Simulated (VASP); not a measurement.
# Where the states of FeI₂ lie

FeI₂, monoclinic, space group C2/m (No. 12), a = 6.933 Å, b = 4.126 Å, c = 6.937 Å and β = 90.4°. Calculated in VASP with the r²SCAN functional (8 × 8 × 4 k-points). The cell was relaxed with r²SCAN. Zero is the top of the valence band.

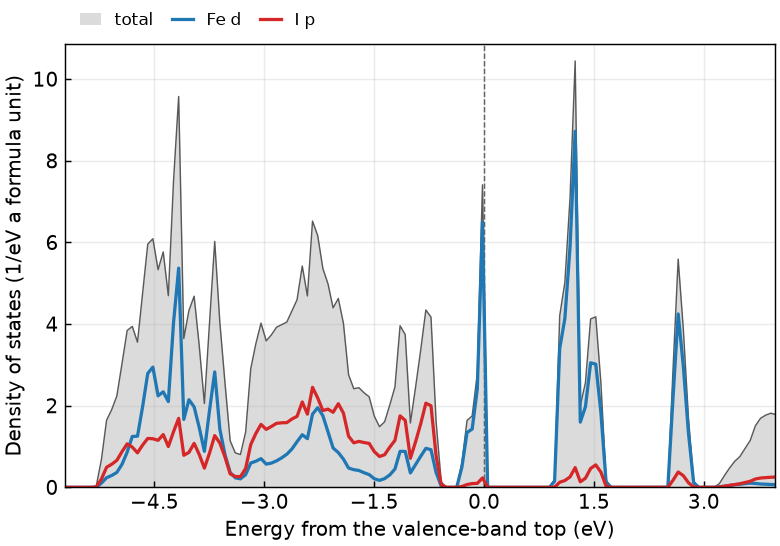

## Exercises

1. How wide is the gap?
2. What is the uppermost eV of filled states made of?
3. What makes up the first eV above the gap?

## Answers

1. 0.96 eV.
2. A mix of Fe d (50 %) and I p (25 %).
3. Mostly Fe d (about 80 %).

Without a Hubbard U, r²SCAN as a rule gives much too small a gap for compounds whose d electrons are localised. Shares are parts of the total, and like the curves by orbital they count only what lies inside spheres round the atoms. No spin–orbit coupling is included, which for I changes the states noticeably.

The run (VASP, SCF and DOS, r2SCAN, spin-polarised, FeI2, 6 atoms, k-mesh 8×8×4, cutoff 400 eV) took 15 min on 8 MPI ranks of AMD EPYC 7R43 (Zen 3), shared host.
